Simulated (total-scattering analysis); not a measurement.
# S(Q) of water

The sample is water at 370 K, 1200 atoms in a periodic box. The method: classical molecular dynamics, SPC/E water (Berendsen, Grigera and Straatsma, J. Phys. Chem. 91, 6269 (1987)). The density is 0.95 g/cm³. All curves are averages over 12.5 ps.

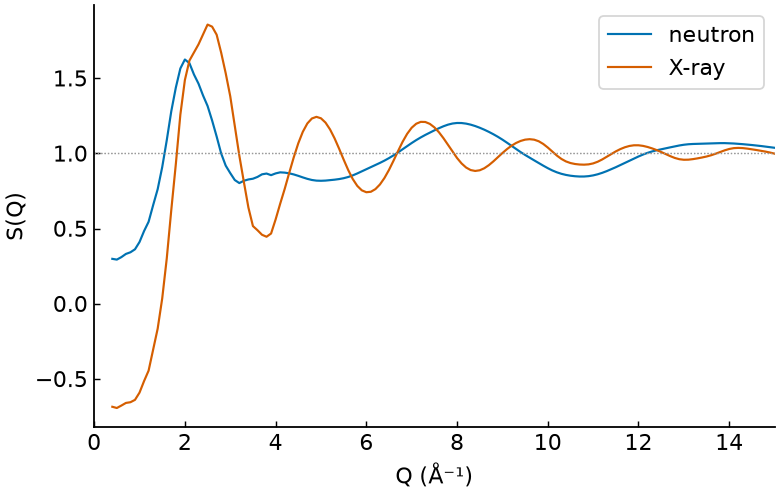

The X-ray curve is highest at Q = 2.53 Å⁻¹ (S ≈ 1.9), the neutron curve at 2.02 Å⁻¹ (S ≈ 1.6). The two differ because they weigh the pairs of atoms differently: O–O counts for 64 % with X-rays (at Q = 0, by the numbers of electrons) and 9 % with neutrons, H–H for 4 % and 49 %. For neutrons all hydrogen is taken as deuterium. The first clear peak of the X-ray curve, at 2.53 Å⁻¹, stands for a repeat length of 2π/Q = 2.48 Å. S(Q) may fall below zero in this (Faber–Ziman) form, because a smooth part from the difference between the atoms, ⟨f²⟩ − ⟨f⟩², is taken off first.

| pair | share for X-rays at Q = 0 (%) | share for neutrons (%) |
| --- | --- | --- |
| O–O | 64.0 | 9.2 |
| H–H | 4.0 | 48.6 |
| O–H | 32.0 | 42.3 |

Values given without a source come from calculations.

The run (LAMMPS, dynamics of 63300 steps in all, H2O, 1200 atoms) took 5.8 min on 1 thread of Arm Neoverse V1, shared host.
